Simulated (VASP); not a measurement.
# Electron bands of PbSe, by element

Clausthalite (PbSe), cubic, space group Fm3̄m (No. 225), with a = 6.175 Å. Calculated in VASP with the r²SCAN functional (6 × 6 × 6 k-points). The size of the dots shows how much of each state lies on each element, as shares of the weight projected on atoms.

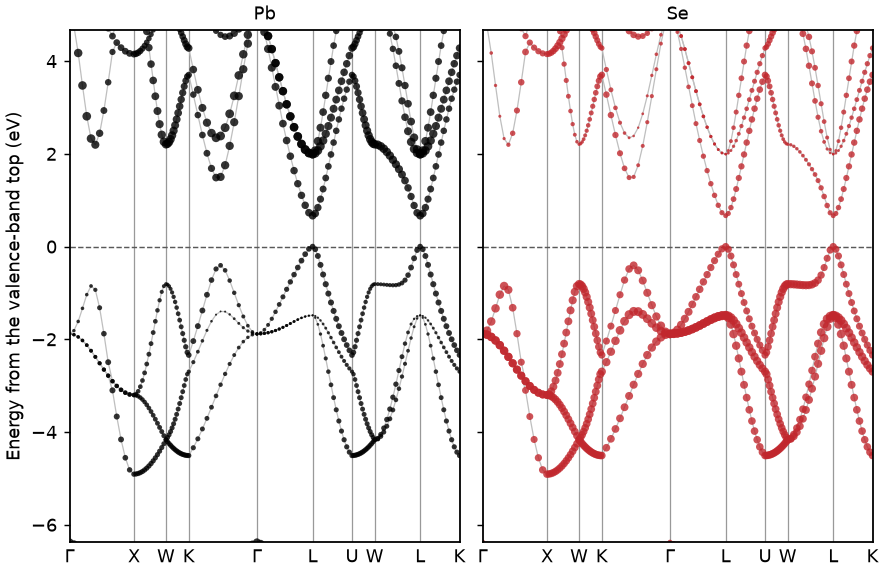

At the valence-band top, at L, 62 % of the weight lies on Se and 38 % on Pb. At the conduction-band bottom, at L, 71 % of the weight lies on Pb and 29 % on Se. Both band edges lie at L on this path. The smallest gap on the path, 0.67 eV, is a vertical one to within 0.01 eV. Spin–orbit coupling is left out; with Pb in the crystal it would split and shift some of these bands, gaps included.

Run time: 3.1 min on 2 MPI ranks of AMD EPYC 7R43 (Zen 3), shared host (VASP, SCF and bands, r2SCAN, PbSe, 2 atoms, k-mesh 6×6×6, cutoff 400 eV).
